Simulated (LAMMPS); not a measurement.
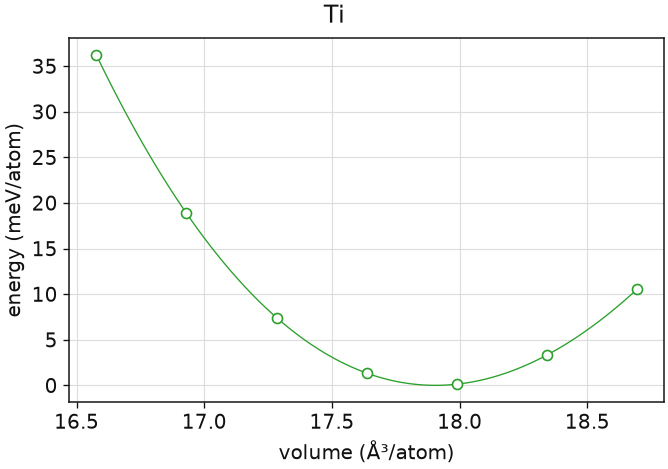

The picture above shows the energy against volume for Ti, space group P6_3/mmc (No. 194).

Structure:
```xyz
2
Lattice="2.9500 0.0000 0.0000 -1.4750 2.5548 0.0000 0.0000 0.0000 4.6800" Properties=species:S:1:pos:R:3 pbc="T T T"
Ti    1.4750    0.8516    3.5100
Ti    0.0000    1.7032    1.1700
```

Computed with LAMMPS 22 Jul 2025 update 4: interatomic potential or force field; energies at scaled volumes of the given cell, shape and fractions fixed unless a setting frees them, counted from the fit's minimum, third-order Birch-Murnaghan fit.

- method: EAM
- potentials: Zhou04_create_eam

From this curve and the settings, what does the calculation give for the pressure at the same points?

The pressure falls from 9.29 GPa at volume 16.58 Å³/atom to −4.14 GPa at 18.69 Å³/atom, and changes sign near 17.91 Å³/atom.

```json
{"volume (Å³/atom)": "16.58", "pressure (GPa)": "9.29"}
{"volume (Å³/atom)": "16.93", "pressure (GPa)": "6.51"}
{"volume (Å³/atom)": "17.28", "pressure (GPa)": "3.97"}
{"volume (Å³/atom)": "17.64", "pressure (GPa)": "1.66"}
{"volume (Å³/atom)": "17.99", "pressure (GPa)": "-0.46"}
{"volume (Å³/atom)": "18.34", "pressure (GPa)": "-2.39"}
{"volume (Å³/atom)": "18.69", "pressure (GPa)": "-4.14"}
```

Keep in mind: shape and atomic fractions are frozen while scaling, which makes layered, chain and framework solids too stiff.

Run time: a run of the LAMMPS calculation behind this needed 0.09 s of wall time on one thread of Arm Neoverse V1. The host was shared, so the time is rough.
